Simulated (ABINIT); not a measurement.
## Optical-spectrum calculation, with input and output: NbRu (part 1 of 2)

- system: NbRu (Pm-3m, 2 atoms in the cell)
- method: Kohn-Sham DFT of a periodic cell, PBEsol, PseudoDojo NC SR PBEsol v0.4 stringent, no spin polarisation (ABINIT 10.8.3)

The structure derives from an entry of the Crystallography Open Database.

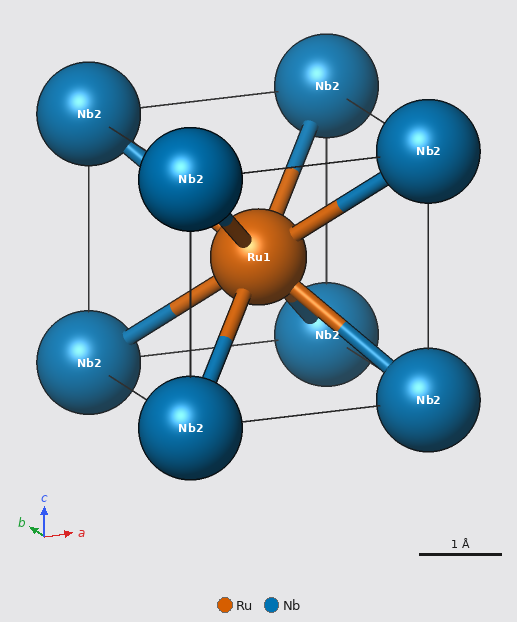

Figure 1. The structure (ball-and-stick view of the cell of the calculation, seen slightly off an axis; atoms are numbered from 1 in the order of the input).

### Input file
```
ndtset 3

pp_dirpath "./"
pseudos "Ru.upf, Nb.upf"

acell 3*1.0 Angstrom
rprim
     3.1840000000     0.0000000000     0.0000000000
     0.0000000000     3.1840000000     0.0000000000
     0.0000000000     0.0000000000     3.1840000000
ntypat 2
znucl 44 41
natom 2
typat 1 2
xred
            1/2            1/2            1/2
            0.0            0.0            0.0

ecut 38.0

ngkpt 12 12 12
nshiftk 1
shiftk 0.5 0.5 0.5
istwfk *1

ixc -116133

occopt 3
tsmear 0.1 eV

nstep 80

iomode 3
prteig 0
prtebands 0

nband1 19
tolvrs1 1.0e-12
prtden1 1
prtwf1 0
kptopt1 1

iscf2 -3
getden2 1
nband2 24
nbdbuf2 4
tolwfr2 1.0e-12
nstep2 120
prtden2 0
kptopt2 1

optdriver3 8
wfk_task3 "wfk_optics_fullbz"
getwfk3 2
nband3 20
kptopt3 1
prtevk3 1
inclvkb3 2
```

### File optic.abi
```
&FILES
 ddkfile_1 = 'runo_DS3_1_EVK.nc',
 ddkfile_2 = 'runo_DS3_2_EVK.nc',
 ddkfile_3 = 'runo_DS3_3_EVK.nc',
 wfkfile = 'runo_DS3_WFK.nc'
/
&PARAMETERS
 broadening = 0.003675,
 domega = 0.002,
 maxomega = 0.8,
 scissor = 0.000000,
 tolerance = 0.002
/
&COMPUTATIONS
 num_lin_comp = 1,
 lin_comp = 11,
 num_nonlin_comp = 0
/
```

Hardware: 1 thread of AMD EPYC (Zen 3), 189 GiB of memory available, shared host.

Launched with:
```bash
abinit run.abi > log 2>&1
optic optic.abi > optic.log 2>&1
```

### The program's output
```
.Version 10.8.3 of ABINIT
 DATASET    1 : space group Pm -3 m (#221); Bravais cP (primitive cubic)
================================================================================
 Values of the parameters that define the memory need for DATASET  1.
     intxc =       0    ionmov =       0      iscf =       7    lmnmax =       6
     lnmax =       6     mgfft =      36  mpssoang =       3    mqgrid =    3001
     natom =       2  nloc_mem =       1    nspden =       1   nspinor =       1
    nsppol =       1      nsym =      48    n1xccc =    2501    ntypat =       2
    occopt =       3   xclevel =       2
       mpw =        2463          nfft =       46656          nkpt =          56
================================================================================
================================================================================

 DATASET    2 : space group Pm -3 m (#221); Bravais cP (primitive cubic)
================================================================================
 Values of the parameters that define the memory need for DATASET  2.
     intxc =       0    ionmov =       0      iscf =      -3    lmnmax =       6
     lnmax =       6     mgfft =      36  mpssoang =       3    mqgrid =    3001
     natom =       2  nloc_mem =       1    nspden =       1   nspinor =       1
    nsppol =       1      nsym =      48    n1xccc =    2501    ntypat =       2
    occopt =       3   xclevel =       2
       mpw =        2463          nfft =       46656          nkpt =          56
================================================================================
================================================================================

 DATASET    3 : space group Pm -3 m (#221); Bravais cP (primitive cubic)
================================================================================
 Values of the parameters that define the memory need for DATASET  3.
     intxc =       0    ionmov =       0      iscf =       7    lmnmax =       6
     lnmax =       6     mgfft =      36  mpssoang =       3    mqgrid =    3001
     natom =       2  nloc_mem =       1    nspden =       1   nspinor =       1
    nsppol =       1      nsym =      48    n1xccc =    2501    ntypat =       2
    occopt =       3   xclevel =       2
       mpw =        2463          nfft =       46656          nkpt =          56
================================================================================
================================================================================

--------------------------------------------------------------------------------
------------- Echo of variables that govern the present computation ------------
--------------------------------------------------------------------------------
 -outvars: echo values of preprocessed input variables --------
            acell      1.8897261259E+00  1.8897261259E+00  1.8897261259E+00 Bohr
              amu      1.01070000E+02  9.29063800E+01
             ecut      3.80000000E+01 Hartree
           getden1          0
           getden2          1
           getden3          0
           getwfk1          0
           getwfk2          0
           getwfk3          2
             iscf1          7
             iscf2         -3
             iscf3          7
              ixc     -116133
           jdtset        1    2    3
                       outvar_i_n : Printing only first  50 k-points.
         kptrlatt       12    0    0      0   12    0      0    0   12
          kptrlen      7.22026558E+01
            natom           2
            nband1         19
            nband2         24
            nband3         20
           nbdbuf1          0
           nbdbuf2          4
           nbdbuf3          0
           ndtset           3
            ngfft          36      36      36
             nkpt          56
            nstep1         80
            nstep2        120
            nstep3         80
             nsym          48
           ntypat           2
                       prtocc : prtvol=0, do not print more k-points.
                       prtocc : prtvol=0, do not print more k-points.
                       prtocc : prtvol=0, do not print more k-points.
           occopt           3
        optdriver1          0
        optdriver2          0
        optdriver3          8
           prtden1          1
           prtden2          0
           prtden3          1
        prtebands           0
           prteig           0
           prtevk1          0
           prtevk2          0
           prtevk3          1
            prtwf1          0
            prtwf2          1
            prtwf3          1
            rprim      3.1840000000E+00  0.0000000000E+00  0.0000000000E+00
                       0.0000000000E+00  3.1840000000E+00  0.0000000000E+00
                       0.0000000000E+00  0.0000000000E+00  3.1840000000E+00
           shiftk      5.00000000E-01  5.00000000E-01  5.00000000E-01
          spgroup         221
           tolvrs1     1.00000000E-12
           tolvrs2     0.00000000E+00
           tolvrs3     0.00000000E+00
           tolwfr1     0.00000000E+00
           tolwfr2     1.00000000E-12
           tolwfr3     0.00000000E+00
           tsmear      3.67493222E-03 Hartree
            typat      1  2
         wfk_task1          0
         wfk_task2          0
         wfk_task3          7
                       outvars : Printing only first  50 k-points.
           xangst      1.5920000000E+00  1.5920000000E+00  1.5920000000E+00
                       0.0000000000E+00  0.0000000000E+00  0.0000000000E+00
            xcart      3.0084439924E+00  3.0084439924E+00  3.0084439924E+00
                       0.0000000000E+00  0.0000000000E+00  0.0000000000E+00
             xred      5.0000000000E-01  5.0000000000E-01  5.0000000000E-01
                       0.0000000000E+00  0.0000000000E+00  0.0000000000E+00
            znucl       44.00000   41.00000

================================================================================

 chkinp: Checking input parameters for consistency, jdtset=   1.

 chkinp: Checking input parameters for consistency, jdtset=   2.

 chkinp: Checking input parameters for consistency, jdtset=   3.

================================================================================
== DATASET  1 ==================================================================

--- !DatasetInfo
iteration_state: {dtset: 1, }
dimensions: {natom: 2, nkpt: 56, mband: 19, nsppol: 1, nspinor: 1, nspden: 1, mpw: 2463, }
cutoff_energies: {ecut:  38.0, pawecutdg:  -1.0, }
electrons: {nelect:   2.90000000E+01, charge:   0.00000000E+00, occopt:   3.00000000E+00, tsmear:   3.67493222E-03, }
meta: {optdriver: 0, ionmov: 0, optcell: 0, iscf: 7, paral_kgb: 0, }
...

 Real(R)+Recip(G) space primitive vectors, cartesian coordinates (Bohr,Bohr^-1):
 R(1)=  6.0168880  0.0000000  0.0000000  G(1)=  0.1661989  0.0000000  0.0000000
 R(2)=  0.0000000  6.0168880  0.0000000  G(2)=  0.0000000  0.1661989  0.0000000
 R(3)=  0.0000000  0.0000000  6.0168880  G(3)=  0.0000000  0.0000000  0.1661989
 Unit cell volume ucvol=  2.1782904E+02 bohr^3
 Angles (23,13,12)=  9.00000000E+01  9.00000000E+01  9.00000000E+01 degrees

 getcut: wavevector=  0.0000  0.0000  0.0000  ngfft=  36  36  36
         ecut(hartree)=     38.000   => boxcut(ratio)=   2.15612

--- Pseudopotential description ------------------------------------------------
- pspini: atom type   1  psp file is ./Ru.upf
  44.00000  16.00000  180301                  znucl, zion, pspdat
12 -116133 2 -1 1584                          pspcod,pspxc,lmax,lloc,mmax
     nproj     2     2     2

- pspini: atom type   2  psp file is ./Nb.upf
  41.00000  13.00000  180301                  znucl, zion, pspdat
12 -116133 2 -1 1660                          pspcod,pspxc,lmax,lloc,mmax
     nproj     2     2     2

   1.04143137E+03                                ecore*ucvol(ha*bohr**3)
--------------------------------------------------------------------------------

================================================================================

--- !BeginCycle
iteration_state: {dtset: 1, }
solver: {iscf: 7, nstep: 80, nline: 4, wfoptalg: 0, }
tolerances: {tolvrs: 1.00E-12, }
...

     iter   Etot(hartree)      deltaE(h)  residm     vres2
 ETOT  1  -163.15399845628    -1.632E+02 1.861E-01 1.756E+02
 ETOT  2  -163.01015729904     1.438E-01 9.946E-02 1.214E+03
 ETOT  3  -163.22943300224    -2.193E-01 9.317E-03 2.869E+02
 ETOT  4  -163.28502858520    -5.560E-02 2.762E-03 1.056E+01
 ETOT  5  -163.28715856244    -2.130E-03 6.149E-03 3.693E-03
 ETOT  6  -163.28715933375    -7.713E-07 1.342E-03 1.807E-03
 ETOT  7  -163.28715975133    -4.176E-07 1.725E-03 7.415E-07
 ETOT  8  -163.28715975193    -5.959E-10 2.655E-04 5.754E-08
 ETOT  9  -163.28715975197    -4.007E-11 3.502E-04 7.029E-10
 ETOT 10  -163.28715975197    -4.576E-12 5.447E-05 1.812E-11
 ETOT 11  -163.28715975198    -2.046E-12 9.730E-05 6.248E-14

 At SCF step   11       vres2   =  6.25E-14 < tolvrs=  1.00E-12 =>converged.

 Cartesian components of stress tensor (hartree/bohr^3)
  sigma(1 1)=  3.34567381E-04  sigma(3 2)=  0.00000000E+00
  sigma(2 2)=  3.34567381E-04  sigma(3 1)=  0.00000000E+00
  sigma(3 3)=  3.34567381E-04  sigma(2 1)=  0.00000000E+00
```
